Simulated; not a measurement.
**CH$_{5}$BSi$_{2}$: geometry relaxation**

CH$_{5}$BSi$_{2}$, computed with RKS PBE0-D4/def2-TZVP.

Figures and captions count atoms from 1; the log counts them from 0 in places.

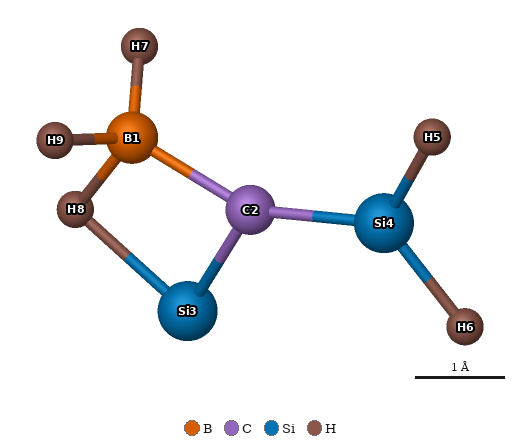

Figure 1. The structure as given in the input (ball-and-stick view, seen at a tilt; atoms are numbered from 1 in the order of the input). Bond lengths as drawn: B–C 1.58 Å, B–H 1.23 to 1.40 Å, C–Si 1.72 to 1.82 Å and H–Si 1.50 to 1.70 Å.

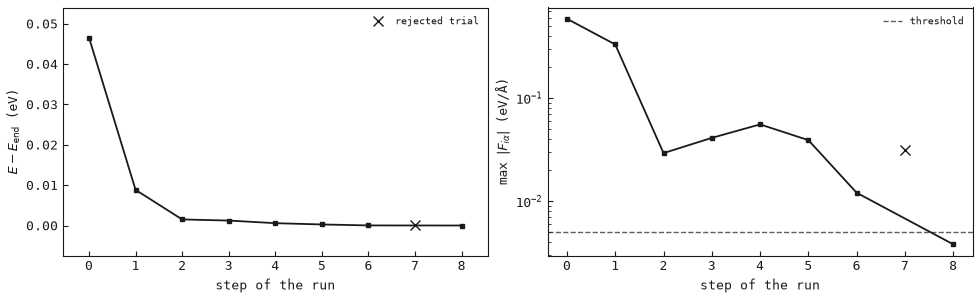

Figure 2. Progress of the relaxation, step by step (the first geometry is step 0 here and step 1 in the log).

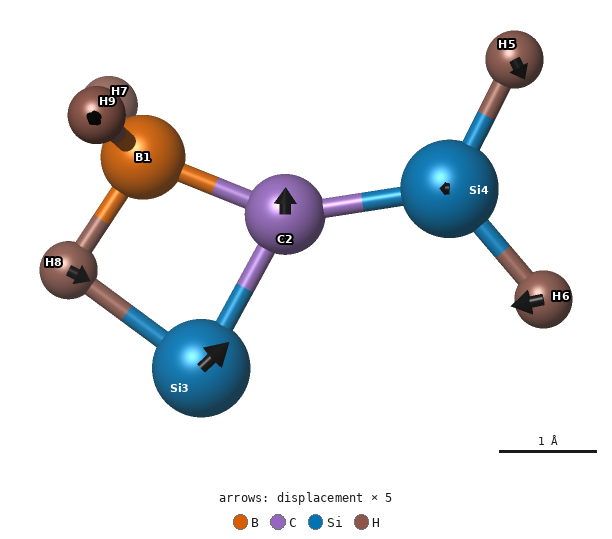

Figure 3. The starting structure with the displacements as black arrows, magnified 5 times (ball-and-stick view, seen on its broad side). The two geometries are laid on each other by the best rigid fit. The largest move after the best rigid fit is that of Si3, 0.080 Å. By element the largest moves are Si 0.080 Å, H 0.070 Å, C 0.056 Å, B 0.011 Å. Among the contacts that change: Si3–H8 1.704 → 1.671 Å, C2–Si4 1.722 → 1.693 Å, C2–Si3 1.815 → 1.790 Å, B1–H7 1.227 → 1.206 Å. Among the angles that change: B1–C2–Si4 149.3° → 152.8°, Si3–C2–Si4 127.6° → 124.2°. Over 8 geometry steps the energy falls by 0.047 eV. Largest force component: 0.59 eV/Å at the start, 0.0038 eV/Å at the end. The line search rejected the trial step at point 7 (counted from 0) and went back. (Atoms are counted from 1 in the order of the input.)

The input that produced these results follows, with the program's output.

## The input
```yaml
crystal:
  periodic: [false, false, false]
  atoms:
    - {symbol: B, position_ang: [-0.796720, -1.020982, 0.110181]}
    - {symbol: C, position_ang: [0.246916, 0.165862, 0.007059]}
    - {symbol: Si, position_ang: [1.405568, -1.087008, 0.626193]}
    - {symbol: Si, position_ang: [0.586919, 1.808110, -0.384093]}
    - {symbol: H, position_ang: [-0.407129, 2.808980, -0.892660]}
    - {symbol: H, position_ang: [1.965178, 2.378493, -0.235353]}
    - {symbol: H, position_ang: [-1.163562, -1.547143, -0.936090]}
    - {symbol: H, position_ang: [0.009024, -2.063254, 0.589787]}
    - {symbol: H, position_ang: [-1.607244, -0.985808, 1.031059]}
basis:
  gaussian: {orbitals: def2-TZVP}
hamiltonian: {xc: pbe0, dispersion: d4}
relax: {f_tol: 0.005, max_steps: 200}
```

Launch command:
```bash
dft run in.yaml --threads 2 --pin off --events-out ev --progress --plain --max-ram 4352MiB
```

## Output
```
Functional definition: PBE0
  name "PBE0"
  cite "Adamo & Barone, J. Chem. Phys. 110, 6158 (1999) doi:10.1063/1.478522"
  cite "Perdew, Burke & Ernzerhof, Phys. Rev. Lett. 77, 3865 (1996) doi:10.1103/PhysRevLett.77.3865"
  parent pbe
  parameter a = 0.25
  parameter kappa = 0.804
  parameter beta = 0.06672455060314922
  exchange = (1 - a)*pbe_x(kappa = kappa, mu = beta*pi^2/3) + a*exact_x
  correlation = pbe_c(beta = beta)
1105 factors; their error is unknown
mean field evaluation 1: about -17524.7574 eV, gradient 7.2e1 eV
mean field evaluation 2: about -17447.2563 eV, gradient 1.4e2 eV
mean field evaluation 4: about -17538.6945 eV, gradient 8.7e0 eV
mean field evaluation 8: about -17538.9586 eV, gradient 2.2e-1 eV
mean field evaluation 16: about -17539.0254 eV, gradient 9.6e-5 eV
mean field -17539.02544593 eV, -644.5472967596 hartree, gradient 3.1e-5 eV, S^2 0.000000; 0 other end points of the search recorded, 0 dependent functions left out
the calculation of the forces begins
reference -17539.02548103 eV, -644.5472980494 hartree; 22, 22 occupied and 144, 144 virtual orbitals, 1105 factors
relax step   1: F+E_penalty+E_count = -17539.23219139 eV  Δ(F+E_penalty+E_count) = +0.000e0 eV  max|allowed force component| = 5.882e-1 eV/Å  Δτ_max = 0.0000 Å  (29 SCF iters, accepted)
these checks for a lower state are left out or cut short: starts, cluster_reference, orbital_swaps, neighbouring_geometries, increment
1105 factors; their error is unknown
mean field -17539.06259773 eV, -644.5486620629 hartree, gradient 1.5e-5 eV, S^2 0.000000; 0 other end points of the search recorded, 0 dependent functions left out
the calculation of the forces begins
reference -17539.06263266 eV, -644.5486633466 hartree; 22, 22 occupied and 144, 144 virtual orbitals, 1105 factors
relax step   2: F+E_penalty+E_count = -17539.26993046 eV  Δ(F+E_penalty+E_count) = -3.774e-2 eV  max|allowed force component| = 3.313e-1 eV/Å  Δτ_max = 0.0265 Å  (33 SCF iters, accepted)
these checks for a lower state are left out or cut short: starts, cluster_reference, orbital_swaps, neighbouring_geometries, increment
1105 factors; their error is unknown
mean field evaluation 32: about -17539.0695 eV, gradient 1.5e-5 eV
mean field -17539.06954274 eV, -644.5489172873 hartree, gradient 1.5e-5 eV, S^2 0.000000; 0 other end points of the search recorded, 0 dependent functions left out
the calculation of the forces begins
reference -17539.06957758 eV, -644.5489185678 hartree; 22, 22 occupied and 144, 144 virtual orbitals, 1105 factors
relax step   3: F+E_penalty+E_count = -17539.27725714 eV  Δ(F+E_penalty+E_count) = -7.327e-3 eV  max|allowed force component| = 2.935e-2 eV/Å  Δτ_max = 0.0209 Å  (33 SCF iters, accepted)
these checks for a lower state are left out or cut short: starts, cluster_reference, orbital_swaps, neighbouring_geometries, increment
1105 factors; their error is unknown
mean field -17539.06983577 eV, -644.5489280559 hartree, gradient 1.5e-5 eV, S^2 0.000000; 0 other end points of the search recorded, 0 dependent functions left out
the calculation of the forces begins
reference -17539.06987060 eV, -644.5489293360 hartree; 22, 22 occupied and 144, 144 virtual orbitals, 1105 factors
relax step   4: F+E_penalty+E_count = -17539.27753428 eV  Δ(F+E_penalty+E_count) = -2.771e-4 eV  max|allowed force component| = 4.123e-2 eV/Å  Δτ_max = 0.0052 Å  (34 SCF iters, accepted)
these checks for a lower state are left out or cut short: starts, cluster_reference, orbital_swaps, neighbouring_geometries, increment
1105 factors; their error is unknown
mean field -17539.07052872 eV, -644.5489535214 hartree, gradient 1.4e-5 eV, S^2 0.000000; 0 other end points of the search recorded, 0 dependent functions left out
the calculation of the forces begins
reference -17539.07056353 eV, -644.5489548006 hartree; 22, 22 occupied and 144, 144 virtual orbitals, 1105 factors
relax step   5: F+E_penalty+E_count = -17539.27818436 eV  Δ(F+E_penalty+E_count) = -6.501e-4 eV  max|allowed force component| = 5.570e-2 eV/Å  Δτ_max = 0.0203 Å  (32 SCF iters, accepted)
these checks for a lower state are left out or cut short: starts, cluster_reference, orbital_swaps, neighbouring_geometries, increment
1105 factors; their error is unknown
mean field -17539.07084350 eV, -644.5489650896 hartree, gradient 1.5e-5 eV, S^2 0.000000; 0 other end points of the search recorded, 0 dependent functions left out
the calculation of the forces begins
reference -17539.07087828 eV, -644.5489663677 hartree; 22, 22 occupied and 144, 144 virtual orbitals, 1105 factors
relax step   6: F+E_penalty+E_count = -17539.27850103 eV  Δ(F+E_penalty+E_count) = -3.167e-4 eV  max|allowed force component| = 3.921e-2 eV/Å  Δτ_max = 0.0152 Å  (32 SCF iters, accepted)
these checks for a lower state are left out or cut short: starts, cluster_reference, orbital_swaps, neighbouring_geometries, increment
1105 factors; their error is unknown
mean field -17539.07102490 eV, -644.5489717557 hartree, gradient 1.5e-5 eV, S^2 0.000000; 0 other end points of the search recorded, 0 dependent functions left out
the calculation of the forces begins
reference -17539.07105966 eV, -644.5489730330 hartree; 22, 22 occupied and 144, 144 virtual orbitals, 1105 factors
relax step   7: F+E_penalty+E_count = -17539.27874149 eV  Δ(F+E_penalty+E_count) = -2.405e-4 eV  max|allowed force component| = 1.212e-2 eV/Å  Δτ_max = 0.0080 Å  (33 SCF iters, accepted)
these checks for a lower state are left out or cut short: starts, cluster_reference, orbital_swaps, neighbouring_geometries, increment
1105 factors; their error is unknown
mean field evaluation 64: about -17539.0710 eV, gradient 3.9e-5 eV
mean field -17539.07102506 eV, -644.5489717617 hartree, gradient 1.5e-5 eV, S^2 0.000000; 0 other end points of the search recorded, 0 dependent functions left out
the calculation of the forces begins
reference -17539.07105981 eV, -644.5489730388 hartree; 22, 22 occupied and 144, 144 virtual orbitals, 1105 factors
relax step   8: F+E_penalty+E_count = -17539.27869927 eV  Δ(F+E_penalty+E_count) = +4.222e-5 eV  max|allowed force component| = 3.122e-2 eV/Å  Δτ_max = 0.0042 Å  (34 SCF iters, rejected (line search))
these checks for a lower state are left out or cut short: starts, cluster_reference, orbital_swaps, neighbouring_geometries, increment
1105 factors; their error is unknown
mean field -17539.07105879 eV, -644.5489730013 hartree, gradient 1.8e-5 eV, S^2 0.000000; 0 other end points of the search recorded, 0 dependent functions left out
the calculation of the forces begins
reference -17539.07109355 eV, -644.5489742785 hartree; 22, 22 occupied and 144, 144 virtual orbitals, 1105 factors
relax step   9: F+E_penalty+E_count = -17539.27876144 eV  Δ(F+E_penalty+E_count) = -1.995e-5 eV  max|allowed force component| = 3.835e-3 eV/Å  Δτ_max = 0.0020 Å  (25 SCF iters, accepted)
1105 factors; their error is unknown
mean field -17539.07105879 eV, -644.5489730013 hartree, gradient 1.8e-5 eV, S^2 0.000000; 1 other end points of the search recorded, 0 dependent functions left out
the calculation of the forces begins
reference -17539.07109355 eV, -644.5489742785 hartree; 22, 22 occupied and 144, 144 virtual orbitals, 1105 factors
Total energy: -17539.27879619 eV, -644.5566072100 hartree
Atom 0 at    -0.806708    -1.024990     0.109342 Å, force     0.000320     0.003835    -0.001168 eV/Å
Atom 1 at     0.195609     0.183074    -0.008797 Å, force    -0.001252     0.003332    -0.001272 eV/Å
Atom 2 at     1.375496    -1.017646     0.599576 Å, force     0.000094    -0.001080     0.000288 eV/Å
Atom 3 at     0.579342     1.789187    -0.380144 Å, force    -0.000430     0.000142     0.000187 eV/Å
Atom 4 at    -0.361050     2.816900    -0.885181 Å, force     0.001034     0.000018     0.000114 eV/Å
Atom 5 at     1.955218     2.311577    -0.218611 Å, force    -0.000417    -0.000489    -0.000024 eV/Å
Atom 6 at    -1.153474    -1.562512    -0.912708 Å, force     0.000605    -0.001819     0.001410 eV/Å
Atom 7 at     0.045233    -2.028026     0.587358 Å, force    -0.000935    -0.001875     0.000369 eV/Å
Atom 8 at    -1.590714    -1.010315     1.025248 Å, force     0.000982    -0.002064     0.000096 eV/Å
Dipole moment:     0.386851     0.478166    -0.049057 e Å
```

## Trajectory as extended XYZ (Å, eV, eV/Å), 9 frames, from step=1 to step=9
```
9
Properties=species:S:1:pos:R:3:forces:R:3 step=1 energy=-17539.23219
B    -0.7967   -1.0210    0.1102   -0.2564  -0.0847  -0.0318
C     0.2469    0.1659    0.0071    0.3899   0.3111  -0.0006
Si    1.4056   -1.0870    0.6262   -0.5882   0.3473  -0.2321
Si    0.5869    1.8081   -0.3841   -0.0407  -0.5802   0.1579
H    -0.4071    2.8090   -0.8927    0.2210  -0.2222   0.1123
H     1.9652    2.3785   -0.2354   -0.3156  -0.1205  -0.0375
H    -1.1636   -1.5471   -0.9361    0.1468   0.1871   0.3744
H     0.0090   -2.0633    0.5898    0.1396   0.1736  -0.0189
H    -1.6072   -0.9858    1.0311    0.3037  -0.0115  -0.3237
9
Properties=species:S:1:pos:R:3:forces:R:3 step=2 energy=-17539.26993
B    -0.7999   -1.0136    0.1075   -0.0374  -0.0396   0.0038
C     0.2414    0.1679    0.0054    0.1889   0.1873  -0.0107
Si    1.3938   -1.0719    0.6191   -0.3063   0.1736  -0.1186
Si    0.5859    1.7933   -0.3798   -0.0443  -0.3313   0.0841
H    -0.3971    2.7860   -0.8841    0.0573  -0.0419   0.0248
H     1.9501    2.3595   -0.2335   -0.0686  -0.0289  -0.0072
H    -1.1567   -1.5388   -0.9254    0.0466   0.0636   0.1183
H     0.0175   -2.0421    0.5855    0.0670   0.0177   0.0100
H    -1.5960   -0.9831    1.0214    0.0970  -0.0004  -0.1046
9
Properties=species:S:1:pos:R:3:forces:R:3 step=3 energy=-17539.27726
B    -0.7987   -1.0120    0.1073    0.0242  -0.0201   0.0108
C     0.2352    0.1728    0.0026   -0.0294  -0.0093  -0.0036
Si    1.3796   -1.0583    0.6121    0.0054   0.0107  -0.0019
Si    0.5837    1.7847   -0.3779    0.0069  -0.0049   0.0033
H    -0.3903    2.7803   -0.8810    0.0014   0.0138  -0.0038
H     1.9448    2.3464   -0.2309    0.0126   0.0003   0.0025
H    -1.1512   -1.5351   -0.9194   -0.0057  -0.0105  -0.0138
H     0.0242   -2.0389    0.5860   -0.0034   0.0225  -0.0072
H    -1.5883   -0.9827    1.0172   -0.0120  -0.0025   0.0137
9
Properties=species:S:1:pos:R:3:forces:R:3 step=4 energy=-17539.27753
B    -0.7996   -1.0134    0.1075    0.0172  -0.0164   0.0086
C     0.2322    0.1734    0.0019   -0.0412   0.0046  -0.0105
Si    1.3792   -1.0547    0.6109    0.0126   0.0053   0.0014
Si    0.5832    1.7849   -0.3780    0.0121   0.0051   0.0010
H    -0.3872    2.7845   -0.8815    0.0029   0.0064  -0.0011
H     1.9460    2.3437   -0.2299    0.0050  -0.0039   0.0023
H    -1.1516   -1.5388   -0.9189   -0.0023  -0.0015  -0.0039
H     0.0256   -2.0362    0.5855   -0.0026   0.0002  -0.0007
H    -1.5889   -0.9862    1.0185   -0.0038   0.0002   0.0029
9
Properties=species:S:1:pos:R:3:forces:R:3 step=5 energy=-17539.27818
B    -0.8015   -1.0201    0.1091   -0.0117   0.0117  -0.0067
C     0.2184    0.1772   -0.0024   -0.0557   0.0136  -0.0165
Si    1.3774   -1.0396    0.6063    0.0290  -0.0005   0.0064
Si    0.5807    1.7871   -0.3798    0.0249   0.0083   0.0067
H    -0.3758    2.8011   -0.8835    0.0052  -0.0112   0.0031
H     1.9501    2.3304   -0.2248   -0.0121  -0.0061  -0.0022
H    -1.1527   -1.5502   -0.9164    0.0070   0.0081   0.0147
H     0.0326   -2.0313    0.5857    0.0000  -0.0247   0.0073
H    -1.5902   -0.9973    1.0220    0.0135   0.0007  -0.0127
9
Properties=species:S:1:pos:R:3:forces:R:3 step=6 energy=-17539.27850
B    -0.8043   -1.0245    0.1095   -0.0104   0.0251  -0.0022
C     0.2042    0.1817   -0.0052   -0.0392   0.0050  -0.0112
Si    1.3757   -1.0253    0.6014    0.0174  -0.0087   0.0086
Si    0.5794    1.7901   -0.3766    0.0141  -0.0009  -0.0171
H    -0.3657    2.8118   -0.8863    0.0047  -0.0067   0.0101
H     1.9546    2.3188   -0.2229   -0.0140  -0.0037   0.0054
H    -1.1525   -1.5597   -0.9141    0.0038   0.0123   0.0101
H     0.0379   -2.0281    0.5857    0.0159  -0.0243   0.0088
H    -1.5903   -1.0076    1.0246    0.0076   0.0018  -0.0126
9
Properties=species:S:1:pos:R:3:forces:R:3 step=7 energy=-17539.27874
B    -0.8059   -1.0243    0.1093   -0.0091  -0.0105   0.0010
C     0.1969    0.1828   -0.0083    0.0001   0.0121  -0.0036
Si    1.3759   -1.0185    0.5999   -0.0061  -0.0085   0.0011
Si    0.5790    1.7891   -0.3801    0.0051   0.0028   0.0000
H    -0.3616    2.8166   -0.8852   -0.0002  -0.0020   0.0006
H     1.9547    2.3122   -0.2190   -0.0007   0.0000   0.0001
H    -1.1531   -1.5620   -0.9125   -0.0002   0.0004  -0.0020
H     0.0433   -2.0286    0.5871    0.0120   0.0045   0.0014
H    -1.5903   -1.0100    1.0249   -0.0009   0.0013   0.0014
9
Properties=species:S:1:pos:R:3:forces:R:3 step=8 energy=-17539.27870 accepted=F
B    -0.8085   -1.0245    0.1088    0.0236  -0.0007   0.0052
C     0.1944    0.1844   -0.0095   -0.0312  -0.0172  -0.0018
Si    1.3744   -1.0161    0.5988    0.0129  -0.0063   0.0048
Si    0.5796    1.7903   -0.3803    0.0001  -0.0016   0.0003
H    -0.3591    2.8193   -0.8857    0.0002  -0.0007   0.0004
H     1.9561    2.3108   -0.2180   -0.0003  -0.0001  -0.0001
H    -1.1540   -1.5653   -0.9123    0.0022   0.0073   0.0053
H     0.0474   -2.0287    0.5880   -0.0124   0.0153  -0.0072
H    -1.5912   -1.0129    1.0262    0.0050   0.0040  -0.0069
9
Properties=species:S:1:pos:R:3:forces:R:3 step=9 energy=-17539.27876
B    -0.8067   -1.0250    0.1093    0.0003   0.0038  -0.0012
C     0.1956    0.1831   -0.0088   -0.0013   0.0033  -0.0013
Si    1.3755   -1.0176    0.5996    0.0001  -0.0011   0.0003
Si    0.5793    1.7892   -0.3801   -0.0004   0.0001   0.0002
H    -0.3610    2.8169   -0.8852    0.0010   0.0000   0.0001
H     1.9552    2.3116   -0.2186   -0.0004  -0.0005   0.0000
H    -1.1535   -1.5625   -0.9127    0.0006  -0.0018   0.0014
H     0.0452   -2.0280    0.5874   -0.0009  -0.0019   0.0004
H    -1.5907   -1.0103    1.0252    0.0010  -0.0021   0.0001
```

## Summary

| quantity | value |
| --- | --- |
| outcome | converged |
| total energy | −17539.2788 eV |
| mean-field energy | −17539.0711 eV |
| dispersion energy | −0.2077 eV |
| SCF solution under orbital rotations | stable |
| largest force (length of the vector) at the end | 0.004 eV/Å |
| dipole moment | 2.96 D |
| hardware | 2 threads of Arm Neoverse V1, 23 GiB of memory available, shared host |
| wall time | 40 s (CPU time 77 s) |
| peak memory | 0.43 GiB |
